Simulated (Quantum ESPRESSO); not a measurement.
# Angle-resolved view of monolayer T-MgBr2, strain -4 %, part 3 of 3

How far below the vacuum do the levels of monolayer T-MgBr2, strain -4 % lie, and where along the normal do they sit?

Quantum ESPRESSO 7.5; DFT, PBEsol, plane waves, ultrasoft GBRV pseudopotentials, scalar-relativistic.

So far: The structure; Relaxation; Self-consistent run; Planar potential and vacuum level.

## Step 5: Bands by layer

The bands are solved at chosen points on the fixed potential, and their plane-wave coefficients give each state's share by layer.

bands.in reads:

```
&control
  calculation = 'bands'
  prefix = 'pes'
  outdir = './tmp'
  pseudo_dir = './pp'
  verbosity = 'high'
/
&system
  ibrav = 0
  nat = 3
  ntyp = 2
  ecutwfc = 40.0
  ecutrho = 200.0
  occupations = 'smearing'
  nbnd = 20
  smearing = 'fd'
  degauss = 0.00147
/
&electrons
  conv_thr = 1.8e-08
  mixing_beta = 0.3
  electron_maxstep = 120
  mixing_mode = 'local-TF'
  diago_full_acc = .true.
/
ATOMIC_SPECIES
Br 79.9040 br_pbesol_v1.4.uspp.F.UPF
Mg 24.3050 mg_pbesol_v1.4.uspp.F.UPF
CELL_PARAMETERS angstrom
 3.657599840 0.000000000 0.000000000
 -1.828799920 3.167572900 0.000000000
 0.000000000 0.000000000 18.129998190
ATOMIC_POSITIONS crystal
Br 0.333333330 0.666666670 0.585874080
Mg 0.000000000 0.000000000 0.500000000
Br 0.666666670 0.333333330 0.414125920
K_POINTS crystal
48
 0.33333333 0.33333333 0.00000000 1
 0.31666667 0.31666667 0.00000000 1
 0.30000000 0.30000000 0.00000000 1
 0.28333333 0.28333333 0.00000000 1
 0.26666667 0.26666667 0.00000000 1
 0.25000000 0.25000000 0.00000000 1
 ! [... 40 more points ...]
 0.36666667 0.26666667 0.00000000 1
 0.35000000 0.30000000 0.00000000 1
```

Started as:

```bash
OMP_NUM_THREADS=1 mpirun -n 4 pw.x -nk 4 -in bands.in > bands.out
```

The log of the run:

```text
[banner, memory and clock lines left out]
Program PWSCF v.7.5 starts

          URL

     Atomic positions and unit cell read from directory:
     ./tmp/pes.save/

     Message from routine setup:
     using ibrav=0 with symmetry is DISCOURAGED, use correct ibrav instead

     G-vector sticks info

     bravais-lattice index     =            0
     lattice parameter (alat)  =       6.9119  a.u.
     unit-cell volume          =    1417.4808 (a.u.)^3
     number of atoms/cell      =            3
     number of atomic types    =            2
     number of electrons       =        24.00
     number of Kohn-Sham states=           20
     kinetic-energy cutoff     =      40.0000  Ry
     charge density cutoff     =     200.0000  Ry
     Exchange-correlation= SLA  PW   PSX  PSC
                           (   1   4  10   8   0   0   0)

     celldm(1)=   6.911862  celldm(2)=   0.000000  celldm(3)=   0.000000
     celldm(4)=   0.000000  celldm(5)=   0.000000  celldm(6)=   0.000000

     crystal axes: (cart. coord. in units of alat)
               a(1) = (   1.000000   0.000000   0.000000 )
               a(2) = (  -0.500000   0.866025   0.000000 )
               a(3) = (   0.000000   0.000000   4.956802 )

     reciprocal axes: (cart. coord. in units 2 pi/alat)
               b(1) = (  1.000000  0.577351 -0.000000 )
               b(2) = (  0.000000  1.154701  0.000000 )
               b(3) = (  0.000000 -0.000000  0.201743 )

     PseudoPot. # 1 for Br read from file:
     ./pp/br_pbesol_v1.4.uspp.F.UPF
     Pseudo is Ultrasoft + core correction, Zval =  7.0
     Generated by new atomic code, or converted to UPF format
     Using radial grid of  879 points,  6 beta functions with:
                l(1) =   0
                l(2) =   0
                l(3) =   1
                l(4) =   1
                l(5) =   2
                l(6) =   2
     Q(r) pseudized with  8 coefficients,  rinner =    1.200   1.200   1.200
                                                       1.200   1.200

     PseudoPot. # 2 for Mg read from file:
     ./pp/mg_pbesol_v1.4.uspp.F.UPF
     Pseudo is Ultrasoft, Zval = 10.0
     Generated by new atomic code, or converted to UPF format
     Using radial grid of  821 points,  7 beta functions with:
                l(1) =   0
                l(2) =   0
                l(3) =   0
                l(4) =   1
                l(5) =   1
                l(6) =   2
                l(7) =   2
     Q(r) pseudized with  8 coefficients,  rinner =    1.200   1.200   1.200
                                                       1.200   1.200

     atomic species   valence    mass     pseudopotential
     Br                7.00    79.90400     Br( 1.00)
     Mg               10.00    24.30500     Mg( 1.00)

     12 Sym. Ops., with inversion, found

                                    s                        frac. trans.

      isym =  1     identity

 cryst.   s( 1) = (     1          0          0      )
                  (     0          1          0      )
                  (     0          0          1      )

 cart.    s( 1) = (  1.0000000 -0.0000000  0.0000000 )
                  (  0.0000000  1.0000000  0.0000000 )
                  (  0.0000000  0.0000000  1.0000000 )

      isym =  2     180 deg rotation - cart. axis [1,0,0]

 cryst.   s( 2) = (     1          0          0      )
                  (    -1         -1          0      )
                  (     0          0         -1      )

 cart.    s( 2) = (  1.0000000  0.0000000  0.0000000 )
                  (  0.0000000 -1.0000000  0.0000000 )
                  (  0.0000000  0.0000000 -1.0000000 )

      isym =  3     120 deg rotation - cryst. axis [0,0,1]

 cryst.   s( 3) = (     0          1          0      )
                  (    -1         -1          0      )
                  (     0          0          1      )

 cart.    s( 3) = ( -0.5000000 -0.8660258  0.0000000 )
                  (  0.8660250 -0.5000000  0.0000000 )
                  (  0.0000000  0.0000000  1.0000000 )

      isym =  4     120 deg rotation - cryst. axis [0,0,-1]

 cryst.   s( 4) = (    -1         -1          0      )
                  (     1          0          0      )
                  (     0          0          1      )

 cart.    s( 4) = ( -0.5000000  0.8660258  0.0000000 )
                  ( -0.8660250 -0.5000000  0.0000000 )
                  (  0.0000000  0.0000000  1.0000000 )

      isym =  5     180 deg rotation - cryst. axis [0,1,0]

 cryst.   s( 5) = (    -1         -1          0      )
[...]
cart.    s( 5) = ( -0.5000000 -0.8660258  0.0000000 )
[...]
isym =  6     180 deg rotation - cryst. axis [1,1,0]

 cryst.   s( 6) = (     0          1          0      )
[...]
cart.    s( 6) = ( -0.5000000  0.8660258  0.0000000 )
[...]
isym =  7     inversion

 cryst.   s( 7) = (    -1          0          0      )
[...]
cart.    s( 7) = ( -1.0000000  0.0000000  0.0000000 )
[...]
isym =  8     inv. 180 deg rotation - cart. axis [1,0,0]

 cryst.   s( 8) = (    -1          0          0      )
[...]
cart.    s( 8) = ( -1.0000000 -0.0000000  0.0000000 )
[...]
isym =  9     inv. 120 deg rotation - cryst. axis [0,0,1]

 cryst.   s( 9) = (     0         -1          0      )
[...]
cart.    s( 9) = (  0.5000000  0.8660258  0.0000000 )
[...]
isym = 10     inv. 120 deg rotation - cryst. axis [0,0,-1]

 cryst.   s(10) = (     1          1          0      )
[...]
cart.    s(10) = (  0.5000000 -0.8660258  0.0000000 )
[...]
isym = 11     inv. 180 deg rotation - cryst. axis [0,1,0]

 cryst.   s(11) = (     1          1          0      )
                  (     0         -1          0      )
                  (     0          0          1      )

 cart.    s(11) = (  0.5000000  0.8660258  0.0000000 )
                  (  0.8660250 -0.5000000  0.0000000 )
                  (  0.0000000  0.0000000  1.0000000 )

      isym = 12     inv. 180 deg rotation - cryst. axis [1,1,0]

 cryst.   s(12) = (     0         -1          0      )
                  (    -1          0          0      )
                  (     0          0          1      )

 cart.    s(12) = (  0.5000000 -0.8660258  0.0000000 )
                  ( -0.8660250 -0.5000000  0.0000000 )
                  (  0.0000000  0.0000000  1.0000000 )

   Cartesian axes

     site n.     atom                  positions (alat units)
         1        Br     tau(   1) = (  -0.0000000   0.5773500   2.9040618  )
[...]
k(   10) = (   0.1833333   0.3175428   0.0000000), wk =   0.0416667
        k(   11) = (   0.1666667   0.2886753   0.0000000), wk =   0.0416667
        k(   12) = (   0.1500000   0.2598077   0.0000000), wk =   0.0416667
        k(   13) = (   0.1333333   0.2309402   0.0000000), wk =   0.0416667
        k(   14) = (   0.1166667   0.2020727   0.0000000), wk =   0.0416667
        k(   15) = (   0.1000000   0.1732052   0.0000000), wk =   0.0416667
        k(   16) = (   0.0833333   0.1443376   0.0000000), wk =   0.0416667
[...]
cryst. coord.
[...]
k(   41) = (   0.4666667   0.0666667   0.0000000), wk =   0.0416667
        k(   42) = (   0.4500000   0.1000000   0.0000000), wk =   0.0416667
        k(   43) = (   0.4333333   0.1333333   0.0000000), wk =   0.0416667
        k(   44) = (   0.4166667   0.1666667   0.0000000), wk =   0.0416667
        k(   45) = (   0.4000000   0.2000000   0.0000000), wk =   0.0416667
        k(   46) = (   0.3833333   0.2333333   0.0000000), wk =   0.0416667
        k(   47) = (   0.3666667   0.2666667   0.0000000), wk =   0.0416667
        k(   48) = (   0.3500000   0.3000000   0.0000000), wk =   0.0416667

     Dense  grid:    67703 G-vectors     FFT dimensions: (  32,  32, 160)

     Smooth grid:    48329 G-vectors     FFT dimensions: (  27,  27, 144)

     Dynamical RAM for                 wfc:       1.85 MB

     Dynamical RAM for     wfc (w. buffer):       1.85 MB

     Dynamical RAM for           str. fact:       2.07 MB

     Dynamical RAM for           local pot:       0.00 MB

     Dynamical RAM for          nlocal pot:       5.08 MB

     Dynamical RAM for                qrad:       3.03 MB

     Dynamical RAM for          rho,v,vnew:       6.85 MB

     Dynamical RAM for           G-vectors:       4.24 MB

     Dynamical RAM for          h,s,v(r/c):       0.07 MB

     Dynamical RAM for          <psi|beta>:       0.02 MB

     Dynamical RAM for                 psi:       3.70 MB

     Dynamical RAM for                hpsi:       3.70 MB

     Dynamical RAM for                spsi:       3.70 MB

     Dynamical RAM for      wfcinit/wfcrot:       3.71 MB

     Dynamical RAM for           addusdens:      54.23 MB

     The potential is recalculated from file :
     ./tmp/pes.save/charge-density

     negative rho (up, down):  8.030E-05 0.000E+00
     Starting wfcs are   13 randomized atomic wfcs +    7 random wfcs

     Band Structure Calculation
     Davidson diagonalization with overlap

     Computing kpt #:     1  of    12 on this pool

     Computing kpt #:     2  of    12 on this pool

     Computing kpt #:     3  of    12 on this pool

     Computing kpt #:     4  of    12 on this pool

     Computing kpt #:     5  of    12 on this pool
     c_bands:  1 eigenvalues not converged

     Computing kpt #:     6  of    12 on this pool
     c_bands:  2 eigenvalues not converged

     Computing kpt #:     7  of    12 on this pool
     c_bands:  2 eigenvalues not converged

     Computing kpt #:     8  of    12 on this pool

     Computing kpt #:     9  of    12 on this pool

     Computing kpt #:    10  of    12 on this pool

     Computing kpt #:    11  of    12 on this pool

     Computing kpt #:    12  of    12 on this pool
     c_bands:  1 eigenvalues not converged

     ethr =  7.50E-11,  avg # of iterations =102.6

     End of band structure calculation

          k = 0.3333 0.5774 0.0000 (  6033 PWs)   bands (ev):

   -77.2350 -44.2019 -44.2019 -44.1883 -16.5573 -16.5573  -6.6634  -6.1841
    -6.1841  -5.6391  -4.4507  -4.4507   2.8889   4.2077   4.2077   6.5844
     6.7123   6.8280   6.8280   7.2574

          k = 0.3167 0.5485 0.0000 (  6053 PWs)   bands (ev):

   -77.2350 -44.2021 -44.2016 -44.1883 -16.5750 -16.5453  -6.6931  -6.2059
    -6.1394  -5.5953  -4.5041  -4.3990   2.8861   4.1596   4.2569   6.4853
     6.6776   6.7754   6.8111   7.2772

          k = 0.3000 0.5196 0.0000 (  6069 PWs)   bands (ev):

   -77.2350 -44.2024 -44.2013 -44.1883 -16.6005 -16.5383  -6.7481  -6.2543
    -6.0318  -5.4873  -4.5628  -4.3459   2.8868   4.0899   4.3247   6.3235
     6.5358   6.5978   6.8309   7.2424

          k = 0.2833 0.4907 0.0000 (  6057 PWs)   bands (ev):

   -77.2350 -44.2025 -44.2010 -44.1883 -16.6340 -16.5370  -6.7924  -6.2960
    -5.9010  -5.3461  -4.6216  -4.2942   2.9015   4.0123   4.3894   6.1395
     6.3554   6.3818   6.8378   7.1170

          k = 0.2667 0.4619 0.0000 (  6083 PWs)   bands (ev):

   -77.2350 -44.2025 -44.2007 -44.1883 -16.6757 -16.5421  -6.8128  -6.3143
    -5.7675  -5.1879  -4.6724  -4.2462   2.9349   3.9382   4.4292   5.9046
     6.1744   6.2350   6.7331   6.9379

          k = 0.2500 0.4330 0.0000 (  6077 PWs)   bands (ev):

   -77.2350 -44.2025 -44.2003 -44.1884 -16.7252 -16.5538  -6.8064  -6.3018
    -5.6462  -5.0214  -4.7029  -4.2032   2.9877   3.8764   4.4264   5.6481
     5.9999   6.1520   6.5399   6.7140

          k = 0.2333 0.4041 0.0000 (  6079 PWs)   bands (ev):

   -77.2351 -44.2024 -44.2001 -44.1884 -16.7816 -16.5720  -6.7758  -6.2552
    -5.5494  -4.8524  -4.6989  -4.1660   3.0566   3.8316   4.3699   5.4170
     5.8274   6.0530   6.3416   6.4387

          k = 0.2167 0.3753 0.0000 (  6073 PWs)   bands (ev):

   -77.2351 -44.2022 -44.1998 -44.1885 -16.8438 -16.5962  -6.7278  -6.1739
    -5.4810  -4.6862  -4.6508  -4.1335   3.1352   3.8056   4.2585   5.2327
     5.6476   5.8819   6.1488   6.2014

          k = 0.2000 0.3464 0.0000 (  6065 PWs)   bands (ev):

[...]
5.4588   5.6959   5.8823   6.1027

          k = 0.1833 0.3175 0.0000 (  6051 PWs)   bands (ev):

[...]
5.2683   5.5624   5.6246   6.0672

          k = 0.1667 0.2887 0.0000 (  6049 PWs)   bands (ev):

[...]
5.0748   5.4028   5.5046   6.0778

          k = 0.1500 0.2598 0.0000 (  6049 PWs)   bands (ev):

[...]
4.8576   5.2550   5.4944   6.1196

          k = 0.1333 0.2309 0.0000 (  6033 PWs)   bands (ev):

[...]
4.6081   5.2010   5.4815   6.0776

          k = 0.1167 0.2021 0.0000 (  6027 PWs)   bands (ev):

[...]
4.4611   5.2267   5.4385   6.0849

          k = 0.1000 0.1732 0.0000 (  6023 PWs)   bands (ev):

[...]
4.4856   5.3057   5.3900   6.1323

          k = 0.0833 0.1443 0.0000 (  6017 PWs)   bands (ev):

[...]
4.5343   5.3834   5.4048   6.1825

[...]
k = 0.4667 0.3464 0.0000 (  6059 PWs)   bands (ev):

[...]
5.9145   6.7250   6.7591   7.2222

          k = 0.4500 0.3753 0.0000 (  6071 PWs)   bands (ev):

[...]
5.6588   6.7974   6.8156   7.3200

          k = 0.4333 0.4041 0.0000 (  6065 PWs)   bands (ev):

[...]
5.4227   6.8676   6.8908   7.2991

          k = 0.4167 0.4330 0.0000 (  6087 PWs)   bands (ev):

[...]
5.3871   6.9353   6.9739   7.2577

          k = 0.4000 0.4619 0.0000 (  6075 PWs)   bands (ev):

   -77.2350 -44.2029 -44.2005 -44.1883 -16.6320 -16.5444  -6.9711  -6.4699
    -5.5763  -5.2155  -4.5220  -4.3259   2.7004   4.0025   4.2881   5.3183
     5.6886   6.9901   7.0179   7.2306

          k = 0.3833 0.4907 0.0000 (  6069 PWs)   bands (ev):

   -77.2350 -44.2027 -44.2009 -44.1883 -16.6117 -16.5413  -6.8776  -6.3824
    -5.7916  -5.3440  -4.5449  -4.3430   2.7892   4.1210   4.2857   5.6179
     6.0277   6.9564   7.0120   7.2797

          k = 0.3667 0.5196 0.0000 (  6065 PWs)   bands (ev):

   -77.2350 -44.2024 -44.2012 -44.1883 -16.5917 -16.5416  -6.7814  -6.2934
    -5.9818  -5.4820  -4.5315  -4.3694   2.8498   4.1941   4.2288   6.0310
     6.3641   6.8602   6.9797   7.3223

          k = 0.3500 0.5485 0.0000 (  6063 PWs)   bands (ev):

   -77.2350 -44.2022 -44.2016 -44.1883 -16.5732 -16.5465  -6.6987  -6.2180
    -6.1251  -5.5940  -4.4969  -4.4054   2.8811   4.1960   4.2219   6.4124
     6.6352   6.7974   6.8952   7.2938

     XML data file, pseudopotentials, collected wavefunctions

                                        0.00s GPU  (    1343 calls)
```

Run time: 74 s. Hardware: 4 MPI ranks of Intel Xeon at 2.70GHz, shared host.

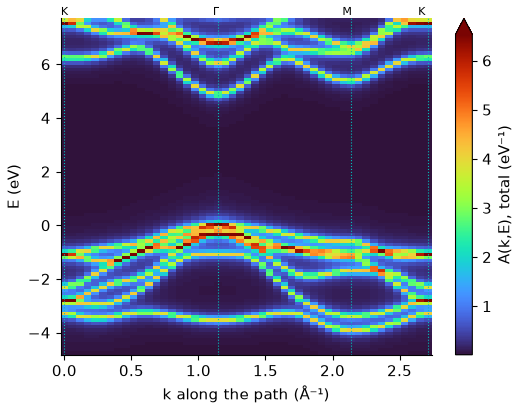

A(k,E), total over k along the path and E. Zero: valence-band maximum.

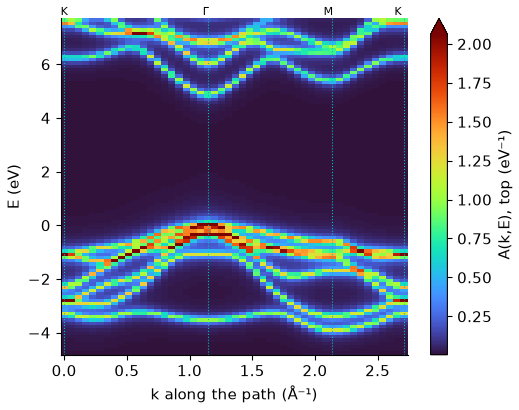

A(k,E), top over k along the path and E. Zero: valence-band maximum.

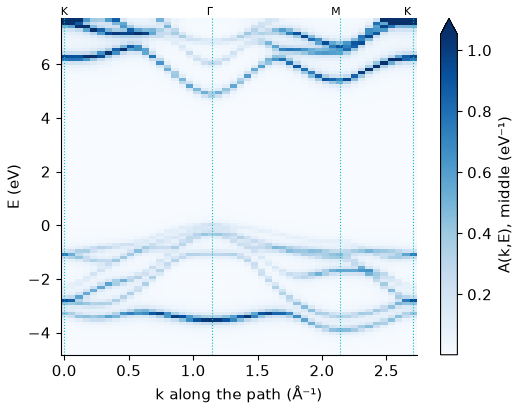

A(k,E), middle over k along the path and E. Zero: valence-band maximum.

Peaks of A(k,E) at the labelled points: for each region the eleven nearest the zero at most, each over 6 % of that point's highest, and the highest may be left out; weight and spread sum the levels within three half widths or 0.3 eV, so near peaks share levels. Peaks of the spectral function, the first 40 of 65 rows:

| point | weight on | E (eV) | A (1/eV) | weight near the peak | rms spread of levels (eV) |
| --- | --- | --- | --- | --- | --- |
| K | total | -3.31 | 4.23 | 1 | 0 |
| K | total | -2.83 | 8.167 | 2 | 0 |
| K | total | -2.29 | 4.199 | 1 | 0 |
| K | total | -1.09 | 7.934 | 2 | 0 |
| K | total | 6.25 | 3.974 | 1 | 0 |
| K | total | 7.57 | 7.879 | 2 | 0 |
| K | top | -3.31 | 1.238 | 0.292 | 0 |
| K | top | -2.83 | 2.414 | 0.59 | 0 |
| K | top | -2.29 | 1.513 | 0.364 | 0 |
| K | top | -1.09 | 2.463 | 0.621 | 0 |
| K | top | 6.25 | 0.906 | 0.228 | 0 |
| K | top | 7.57 | 1.857 | 0.471 | 0 |
| K | middle | -3.31 | 0.438 | 0.103 | 0 |
| K | middle | -2.83 | 1.029 | 0.255 | 0 |
| K | middle | -1.09 | 0.751 | 0.189 | 0 |
| K | middle | 6.25 | 1.336 | 0.337 | 0 |
| K | middle | 7.57 | 2.489 | 0.632 | 0 |
| Γ | total | -3.53 | 3.989 | 1 | 0 |
| Γ | total | -1.07 | 4.103 | 1 | 0 |
| Γ | total | -0.31 | 8.503 | 2 | 0 |
| Γ | total | -0.01 | 8.474 | 4 | 0.152 |
| Γ | total | 4.89 | 3.989 | 1 | 0 |
| Γ | total | 6.05 | 4.093 | 1 | 0 |
| Γ | total | 6.81 | 6.313 | 2 | 0.042 |
| Γ | top | -3.53 | 0.995 | 0.249 | 0 |
| Γ | top | -1.07 | 1.222 | 0.296 | 0 |
| Γ | top | -0.31 | 2.941 | 0.69 | 0 |
| Γ | top | -0.01 | 3.081 | 1.42 | 0.152 |
| Γ | top | 4.89 | 1.159 | 0.291 | 0 |
| Γ | top | 6.05 | 1.252 | 0.308 | 0 |
| Γ | top | 6.85 | 1.573 | 0.461 | 0.039 |
| Γ | middle | -3.53 | 1.037 | 0.261 | 0 |
| Γ | middle | -1.07 | 0.302 | 0.075 | 0 |
| Γ | middle | -0.31 | 0.428 | 0.103 | 0 |
| Γ | middle | -0.01 | 0.249 | 0.158 | 0.144 |
| Γ | middle | 4.89 | 0.55 | 0.139 | 0 |
| Γ | middle | 6.05 | 0.295 | 0.073 | 0 |
| Γ | middle | 6.85 | 0.171 | 0.047 | 0.035 |
| M | total | -3.91 | 4.065 | 1 | 0 |
| M | total | -3.39 | 4.09 | 1 | 0 |

States with weight above 0.08 nearest the zero at K of the zone, within the window kept, -3.9 to 7.7 eV (levels that the program groups as degenerate share a row):

| E (eV) | weight, total | weight, top | weight, middle |
| --- | --- | --- | --- |
| -3.31 | 1.00 | 0.29 | 0.10 |
| -2.83 | 2.00 | 0.59 | 0.26 |
| -2.28 | 1.00 | 0.36 | 0.02 |
| -1.09 | 2.00 | 0.62 | 0.19 |
| 6.25 | 1.00 | 0.23 | 0.34 |
| 7.57 | 2.00 | 0.47 | 0.63 |

States with weight above 0.08 nearest the zero at Γ of the zone, within the window kept, -3.9 to 7.7 eV (levels that the program groups as degenerate share a row):

| E (eV) | weight, total | weight, top | weight, middle |
| --- | --- | --- | --- |
| -3.53 | 1.00 | 0.25 | 0.26 |
| -1.06 | 1.00 | 0.30 | 0.07 |
| -0.30 | 2.00 | 0.69 | 0.10 |
| 0.00 | 2.00 | 0.73 | 0.06 |
| 4.89 | 1.00 | 0.29 | 0.14 |
| 6.05 | 1.00 | 0.31 | 0.07 |
| 6.78 | 1.00 | 0.14 | 0.01 |
| 6.86 | 1.00 | 0.32 | 0.04 |

States with weight above 0.08 nearest the zero at M of the zone, within the window kept, -3.9 to 7.7 eV (levels that the program groups as degenerate share a row):

| E (eV) | weight, total | weight, top | weight, middle |
| --- | --- | --- | --- |
| -3.90 | 1.00 | 0.29 | 0.12 |
| -3.38 | 1.00 | 0.32 | 0.10 |
| -1.70 | 1.00 | 0.29 | 0.14 |
| -1.20 | 1.00 | 0.33 | 0.07 |
| -1.04 | 1.00 | 0.29 | 0.11 |
| -0.61 | 1.00 | 0.37 | 0.02 |
| 5.39 | 1.00 | 0.23 | 0.24 |
| 6.47 | 1.00 | 0.26 | 0.18 |
| 6.70 | 1.00 | 0.25 | 0.23 |

## Step 6: Outcome

| Quantity | Value |
| --- | --- |
| ionisation potential | 7.02 eV |
| electron affinity (Kohn–Sham) | 2.13 eV |

The valence top of monolayer T-MgBr2, strain -4 % lies 7.02 eV below the vacuum and the lowest empty level 2.13 eV. The gap on the path is direct at Γ. The strain counts from the parent's lattice, not from this functional's own. The affinity uses the Kohn–Sham gap, which is too small, so the true affinity is lower and the true ionisation potential usually higher.

[Logs are printed without paths, hosts, clocks, repeated set-up lines and the standing remarks that a program may print on its own settings, such as how far it seeks lower states.]

[Hosts, paths, dates, database ids (printed as entryN), source tags and the programs' standing remarks are cut or masked in the printed files.]

[Maps of the electrostatic potential energy from the unnamed code leave out the sawtooth potential of an applied field or a dipole correction, so their vacuum need not be flat; work functions include it.]
